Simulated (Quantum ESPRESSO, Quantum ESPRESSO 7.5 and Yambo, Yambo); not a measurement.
## BeTe (F-43m): G0W0 on several meshes in Yambo

Aim: the GW shift of BeTe (F-43m) against the k mesh.

Calculated with Quantum ESPRESSO 7.5 and Yambo 5.3.0; PBE and many-body steps on it, plane waves.

### 1. The structure

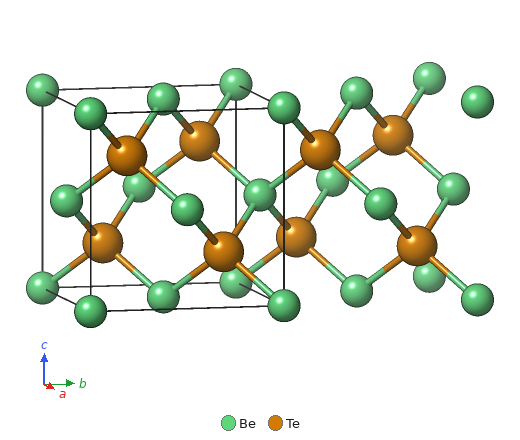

The starting structure, seen slightly off an axis (beryllium green, tellurium orange). 1×2×1 cells are drawn. This picture shows the conventional cell, with its axes. Bonds to atoms that aren't drawn are left out. Some periodic images of atoms are drawn too.

The cell and positions are those that the Materials Project relaxed with its own functionals (PBE, PBE+U or r2SCAN), kept fixed. Spin-orbit coupling is left out unless a step names it.

### 2. Empty states on the mesh, 4×4×4 mesh, 549 bands

This step: Quantum ESPRESSO 7.5; DFT, PBE, plane waves, norm-conserving pseudopotentials.

The sums over transitions need many empty states on a uniform mesh; this step solves for them.

pw.in

```
&control
  calculation = 'nscf'
  prefix = 'x'
  outdir = 'o'
  pseudo_dir = 'pseudo'
/
&system
  ibrav = 0
  nat = 2
  ntyp = 2
  ecutwfc = 88.0
  nbnd = 549
  force_symmorphic = .true.
/
&electrons
  conv_thr = 1e-9
  electron_maxstep = 80
  diago_full_acc = .true.
  diago_thr_init = 5e-6
/
ATOMIC_SPECIES
  Be 9.012 Be.upf
  Te 127.6 Te.upf
CELL_PARAMETERS angstrom
  -0.0000000000 2.8314587876 2.8314587876
  2.8314587876 0.0000000000 2.8314587876
  2.8314587876 2.8314587876 0.0000000000
ATOMIC_POSITIONS crystal
  Be 0.0000000000 0.0000000000 0.0000000000
  Te 0.7500000000 0.7500000000 0.7500000000
K_POINTS automatic
  4 4 4 0 0 0
```

The run is started by

```console
$ OMP_NUM_THREADS=1 mpirun -n 4 pw.x -nk 4 -in pw.in > pw.out
```

What it wrote:

```text
Program PWSCF v.7.5 starts

     This program is part of the open-source Quantum ESPRESSO suite
     for quantum simulation of materials; please cite
         "P. Giannozzi et al., J. Phys.:Condens. Matter 21 395502 (2009);
         "P. Giannozzi et al., J. Phys.:Condens. Matter 29 465901 (2017);
         "P. Giannozzi et al., J. Chem. Phys. 152 154105 (2020);
     in publications or presentations arising from this work. More details at

     Atomic positions and unit cell read from directory:
     o/x.save/

     Message from routine setup:
[...]
68.2968  68.2968  68.9724  68.9724  69.4415  70.2113  70.5064  71.4710
     [... 57 further rows ...]
   292.6801 292.7503 292.9781 292.9781 293.1321 293.1695 293.1695 293.2187
   294.1266 294.5585 294.8534 294.8534 295.2205

          k = 0.3536 0.0000 0.0000 (  4256 PWs)   bands (ev):

     [... further k-points ...]

     highest occupied, lowest unoccupied level (ev):     8.4384   10.4653

     XML data file, pseudopotentials, collected wavefunctions

=------------------------------------------------------------------------------=
   JOB DONE.
=------------------------------------------------------------------------------=
```

It took 1.7 min on 4 MPI ranks of Arm Neoverse V1, shared host; peak memory 1.1 GiB; 6.7 min of CPU time.

Numbers from this step:

- gap: 2.027 eV
- k of the valence top: 0, 0, 0
- k of the conduction bottom: 0, -0.5, -0.5
- least direct gap: 3.645 eV
- k points computed: 8
- lowest point of the top converged band, above the valence top: 286.1555 eV

On this mesh the gap is 2.027 eV.

The density comes from a self-consistent run that is not shown.

### 3. Conversion and set-up

This step: Yambo 5.3.0; conversion and set-up on PBE, plane waves, norm-conserving pseudopotentials.

The states are converted to the many-body program's format and the q mesh is built.

The run is started by

```console
$ (cd o/x.save; p2y > p2y.log; mv SAVE ../..); yambo > setup.log
```

What it wrote:

```text
 Yambo, version 5.3.0

 [02] CORE Variables Setup
 =========================

  [02.01] Unit cells
  ==================

  Cell kind             :  FCC
  Atoms in the cell     :  Be  Te
  number of Be atoms    :  1
  number of Te atoms    :  1

  List of atomic masses
  Mass of Be    :  9.012000
  Mass of Te    :  127.6000

  List of atomic coordinates    : [cc]
  Be1       :  0.000000  0.000000  0.000000  order 1
  Te1       :  8.026022  8.026022  8.026022  order 2

  Alat factors          :  5.350682  5.350682  5.350682 [a.u.]
  Direct lattice volume :  306.3778 [a.u.]
[...]
==========================================

 IBZ Q-points                                      :   8
 BZ  Q-points                                      :   64

 K/Q-points units:
 rlu = crystal or reduced units; cc = cartesian coordinates; iku = interal k-units

 Q [1]          [rlu]:  0.000000  0.000000  0.000000
 Q [2]          [rlu]:  0.54651E-16  0.26895E-16  0.25000
 Q [3]          [rlu]: -0.10930E-15 -0.53790E-16 -0.50000
[...]
Q [7]          [rlu]: -0.91171E-17 -0.50000     -0.50000
 Q [8]          [rlu]:  0.250000 -0.500000 -0.250000

  [03.01] X indexes
  =================

   [03.01.01] Sigma indexes
   ========================

 [06] Game Over & Game summary
```

### 4. 4×4×4

G0W0 replaces the xc potential by the self-energy, built once from these orbitals. Only a window of levels is corrected, while the sums run over the empty bands that the input names.

This step: G0W0 on PBE, plane waves, norm-conserving pseudopotentials.

gw2.in

```
HF_and_locXC
gw0
dyson
ppa
em1d
rim_cut
RandQpts= 1000000
RandGvec= 1 RL
EXXRLvcs= 88 Ry
VXCRLvcs= 352 Ry
Chimod= "HARTREE"
% BndsRnXp
 1 | 232 |
%
NGsBlkXp= 17 Ry
% LongDrXp
 1 | 1 | 1 |
%
% GbndRnge
 1 | 232 |
%
DysSolver= "n"
ExtendOut
PPAPntXp= 27.21138 eV
% QPkrange
 1 | 1 | 13 | 16 |
 7 | 7 | 13 | 16 |
%
```

The run is started by

```console
$ OMP_NUM_THREADS=1 mpirun -n 4 yambo -F gw2.in -J gw2 -C gw2 > gw2.log
```

What it wrote:

```text
 Yambo, version 5.3.0

 [02] CORE Variables Setup
 =========================

  [... cell, symmetries and grids as in the set-up ...]

  [02.05] Energies & Occupations
  ==============================

  [X] === General ===
  [X] Electronic Temperature                        :  0.000000  0.000000 [eV K]
  [X] Bosonic    Temperature                        :  0.000000  0.000000 [eV K]
  [X] Finite Temperature mode                       : no
  [X] El. density                                   :  0.61673E+24 [cm-3]
  [X] Fermi Level                                   :  8.438418 [eV]

  [X] === Gaps and Widths ===
  [X] Conduction Band Min                           :  2.026900 [eV]
  [X] Valence Band Max                              :  0.000000 [eV]
  [X] Filled Bands                                  :  14
  [X] Empty Bands                                   :    15   549
  [X] Direct Gap                                    :  3.644779 [eV]
  [X] Direct Gap localized at k                     :  1
  [X] Indirect Gap                                  :  2.026900 [eV]
  [X] Indirect Gap between kpts                     :   1   7
  [X] Last valence band width                       :  3.120670 [eV]
  [X] 1st conduction band width                     :  3.269928 [eV]

 [03] Transferred momenta grid and indexing
 ==========================================

 IBZ Q-points                                      :   8
 BZ  Q-points                                      :   64

 K/Q-points units:
 rlu = crystal or reduced units; cc = cartesian coordinates; iku = interal k-units

 Q [1]          [rlu]:  0.000000  0.000000  0.000000
 Q [2]          [rlu]:  0.54651E-16  0.26895E-16  0.25000
 Q [3]          [rlu]: -0.10930E-15 -0.53790E-16 -0.50000
 Q [4]          [rlu]:  0.45585E-17  0.25000      0.25000
 Q [5]          [rlu]:  0.71568E-16  0.25000      0.50000
 Q [6]          [rlu]:  0.40755E-16  0.25000     -0.25000
 Q [7]          [rlu]: -0.91171E-17 -0.50000     -0.50000
 Q [8]          [rlu]:  0.250000 -0.500000 -0.250000

 [04] Coloumb potential Random Integration (RIM)
 ===============================================

  [04.01] RIM initialization
  ==========================

  * Diagonal components only detected *

  8 x (sBL volume)        :  0.101203 [a.u.]
  sBZ random points       :  1000000
  Points outside the sBZ  :   7968281
  RL volume               :  0.809622 [a.u.]
  Integrated volume       :  0.812845 [a.u.]

  [04.02] RIM integrals
  =====================

  Gamma point sphere radius             :  0.084531 [a.u.]
  Points outside the sphere             :   800476
  [Int_sBZ(q=0) 1/q^2]*(Vol_sBZ)^(-1/3) =:  7.776341
                                 should be <:  7.795600

  Summary of Coulomb integrals for non-metallic bands |Q|[au] RIM/Bare

  Q [1] 0.100000E-4 0.997530 * Q [2] 0.254239 1.068480
  Q [4] 0.293569 1.066792 * Q [6] 0.415170 1.029814
  Q [5] 0.486830 1.022655 * Q [3] 0.508477 1.020683
  Q [7] 0.587139 1.017590 * Q [8] 0.656441 1.014612

 [WARNING] [Xp] User bands 1-232 break level degeneracy

 [05] Dipoles
 ============

  [05.01] Setup: observables and procedures
  =========================================

 [06] Dynamic Dielectric Matrix (PPA)
 ====================================

 [WR./gw2//ndb.pp]---------------------------------------------------------------
  Brillouin Zone Q/K grids (IBZ/BZ)                :    8   64    8   64
  RL vectors                                       :   5209 [WF]
  Coulomb cutoff potential                         : none
  Electronic Temperature                           :  0.000000 [K]
  Bosonic    Temperature                           :  0.000000 [K]
  PPA    diel. fun.  energies                      : Perdew, Burke & Ernzerhof(X)+Perdew, Burke & Ernzerhof(C)
  wavefunctions                                    : Perdew, Burke & Ernzerhof(X)+Perdew, Burke & Ernzerhof(C)
  Global Gauge                                     : length
  X matrix size                                    :   387
  X band range                                     :    1  232
  X e/h energy range                               : -1.000000 -1.000000 [eV]
  X Time ordering                                  : R
  X Hxc Kernel                                     : HARTREE
  X Drude frequency                                :  0.000000  0.000000
  X poles                                          :  100.0000 [o/o]
  RL vectors in the sum                            :   5209
  [r,Vnl] included                                 : yes
  Field direction                                  :  0.577350E-5  0.577350E-5  0.577350E-5
  BZ energy Double Grid                            : no
  BZ energy DbGd points                            : 0
  BZ Q point size factor                           : -1.000000
  X Optical Averaged directions                    : none

 [07] Local Exchange-Correlation + Non-Local Fock
 ================================================

 [VXC] Plane waves :   34327
 [EXS] Plane waves :   4285

 QP @ state[ 1 ] K range:  1  1
 QP @ state[ 1 ] b range:  13  16
 QP @ state[ 2 ] K range:   7   7
 QP @ state[ 2 ] b range:  13  16

 [xc] Functional : Perdew, Burke & Ernzerhof(X)+Perdew, Burke & Ernzerhof(C)
 [xc] LIBXC used to calculate xc functional
  PP Number of Atomic Species                      :  2
  NLCC RL compoments                               :   34327
  PP Number of Atomic Species                      :  2
  NLCC RL compoments                               :   34327

 [xc] E_xc :  -22.86069 [Ha]
      E_xc :  -45.72138 [Ry]

  Local XC kind (lXC) : Perdew, Burke & Ernzerhof(X)+Perdew, Burke & Ernzerhof(C)
  Non-Local XC kind (nlXC) : Hartree-Fock

  Corrections @ K [1] :  [eV]
 <13|nlXC|13> = -15.11879 -0.19505E-17 <13|lXC|13> = -13.37049 -0.23606E-16
 <14|nlXC|14> = -15.11868 -0.53456E-17 <14|lXC|14> = -13.37049  0.18882E-15
 <15|nlXC|15> = -5.917808 -0.22010E-17 <15|lXC|15> = -10.43562  0.94414E-16
 <16|nlXC|16> = -5.917764  0.21845E-17 <16|lXC|16> = -10.43562 -0.18882E-15

  Corrections @ K [7] :  [eV]
 <13|nlXC|13> = -14.62236 -0.11660E-16 <13|lXC|13> = -11.87648  0.23409E-19
 <14|nlXC|14> = -14.62233  0.54921E-17 <14|lXC|14> = -11.87648  0.25333E-20
 <15|nlXC|15> = -5.120957 -0.21074E-17 <15|lXC|15> = -8.959032  0.10031E-15
 <16|nlXC|16> = -5.810336  0.63953E-18 <16|lXC|16> = -9.791950  0.94444E-16

 [08] Dyson equation: Newton solver
 ==================================

  [08.01] G0W0 (W PPA)
  ====================

  [  GW  ] Bands range     :    1  232
  [GW/PPA] G damping       :  0.100000 [eV]

  QP @ state[ 1 ] K range:  1  1
  QP @ state[ 1 ] b range:  13  16
  QP @ state[ 2 ] K range:   7   7
  QP @ state[ 2 ] b range:  13  16

   Sc/G bands                                       :    1  232
   Sc/G damping                                     :  0.100000 ev
   Sc bands terminator                              : no
   Sx RL components                                 :   4285

   QP @ state[ 1 ] K range                          :  1  1
   QP @ state[ 1 ] b range                          :  13  16
   QP @ state[ 2 ] K range                          :   7   7
   QP @ state[ 2 ] b range                          :  13  16
   GF energies kind                                 : Perdew, Burke & Ernzerhof(X)+Perdew, Burke & Ernzerhof(C)
   GF WF`s kind                                     : Perdew, Burke & Ernzerhof(X)+Perdew, Burke & Ernzerhof(C)
   Xs energies kind                                 : Perdew, Burke & Ernzerhof(X)+Perdew, Burke & Ernzerhof(C)
   Xs WF`s kind                                     : Perdew, Burke & Ernzerhof(X)+Perdew, Burke & Ernzerhof(C)

 [11] Game Over & Game summary
```

Numbers from this step:

| Item | Value |
| --- | --- |
| G0W0 gap on the points computed | 2.895 eV |
| starting gap on the mesh | 2.027 eV |
| k of the valence top | 0, 0, 0 |
| k of the conduction bottom | 0, -0.5, -0.5 |
| least direct G0W0 gap on the computed points | 4.748 eV |
| Z at the valence top | 0.8045 |
| Z at the conduction bottom | 0.8171 |

The gap on the mesh goes from 2.03 eV to 2.90 eV, a correction of +0.87 eV.

### 5. Empty states on the mesh, 2×2×2 mesh, 232 bands

This step: Quantum ESPRESSO 7.5; DFT, PBE, plane waves, norm-conserving pseudopotentials.

pw.in, as its differences from that of step 2:

```diff
@@ -11,3 +11,3 @@
   ecutwfc = 88.0
-  nbnd = 549
+  nbnd = 232
   force_symmorphic = .true.
@@ -31,2 +31,2 @@
 K_POINTS automatic
-  4 4 4 0 0 0
+  2 2 2 0 0 0
```

The run is started by

```console
$ OMP_NUM_THREADS=1 mpirun -n 4 pw.x -nk 4 -in pw.in > pw.out
```

What it wrote:

```text
[banner, memory and clock lines left out]
Program PWSCF v.7.5 starts

     Atomic positions and unit cell read from directory:
     o/x.save/

     Message from routine setup:
     using ibrav=0 with symmetry is DISCOURAGED, use correct ibrav instead

     Message from routine divide_et_impera:
     suboptimal parallelization: some nodes have no k-points

     G-vector sticks info

     bravais-lattice index     =            0
     lattice parameter (alat)  =       7.5670  a.u.
     unit-cell volume          =     306.3778 (a.u.)^3
     number of atoms/cell      =            2
[...]
k =-0.3536-0.3536 0.3536 (  4314 PWs)   bands (ev):

  -150.4589-100.4840-100.4840-100.4840 -91.9314 -27.7616 -27.7603 -27.7603
[...]
[... 17 further rows ...]
[...]
k =-0.7071 0.0000 0.0000 (  4264 PWs)   bands (ev):

  -150.4588-100.4840-100.4840-100.4840 -91.9314 -27.7640 -27.7567 -27.7567
[...]
[... 17 further rows ...]
   154.1234 154.1951 154.2799 154.9783 155.7950 156.0067 156.0067 157.7526
   157.7965 157.7965 158.3396 158.3396 159.1827 160.2409 160.2409 160.2825

     highest occupied, lowest unoccupied level (ev):     8.4384   10.4653

     XML data file, pseudopotentials, collected wavefunctions
```

Run time: 13 s. Hardware: 4 MPI ranks; peak memory 0.44 GiB; 50 s of CPU time.

This step gave:

```
gap                                                           : 2.027 eV
k of the valence top                                          : 0, 0, 0
k of the conduction bottom                                    : 0, -0.5, -0.5
least direct gap                                              : 3.645 eV
k points computed                                             : 3
lowest point of the top converged band, above the valence top : 151.8440 eV
```

On this mesh the gap is 2.027 eV.

(Part 1 of 2 ends here.)

[Paths, hosts, dates, memory and timing lines, banners, echoed tables and standing remarks are left out of the program output.]

[Logs are printed without paths, hosts, clocks, repeated set-up lines and the standing remarks that a program may print on its own settings, such as how far it seeks lower states.]

[Runs of the session that timed out or met a known fault of the program may be left out.]

[Hosts, paths, dates, database ids (printed as entryN), source tags and the programs' standing remarks are cut or masked in the printed files.]
